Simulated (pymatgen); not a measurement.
# What a change of the lattice constants does to the lines of KBiP₂Se₆

KBiP₂Se₆ (space group P2₁, No. 4), a = 6.918 Å, b = 7.663 Å, c = 10.239 Å and β = 91.5°. Kinematic patterns for X-rays of 0.4959 Å, computed for this cell and for copies with all axes scaled by +0.5 % and +1.0 %.

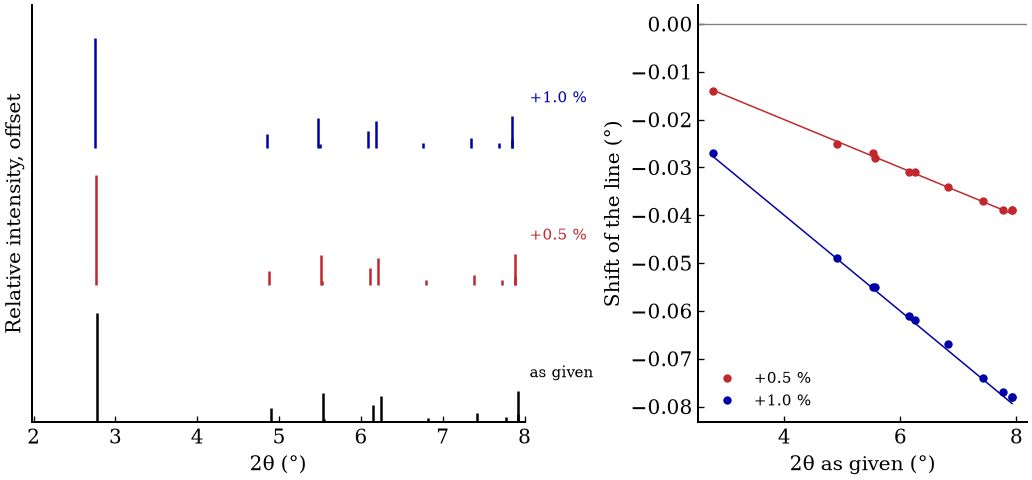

When every axis grows by 1.0 %, (001) at 2.78° moves by −0.03° and (021) at 7.92° by −0.08°. Differentiating Bragg's law gives Δ(2θ) = −2 tan θ · Δd/d (the curves on the right), so the same strain shifts lines at high angles most. That's why lattice constants are best taken from them.

Run times and hardware (pymatgen, X-ray powder pattern, KBiP2Se6): 2 runs, 1.3 s each, on 1 thread of Arm Neoverse V2, shared host.
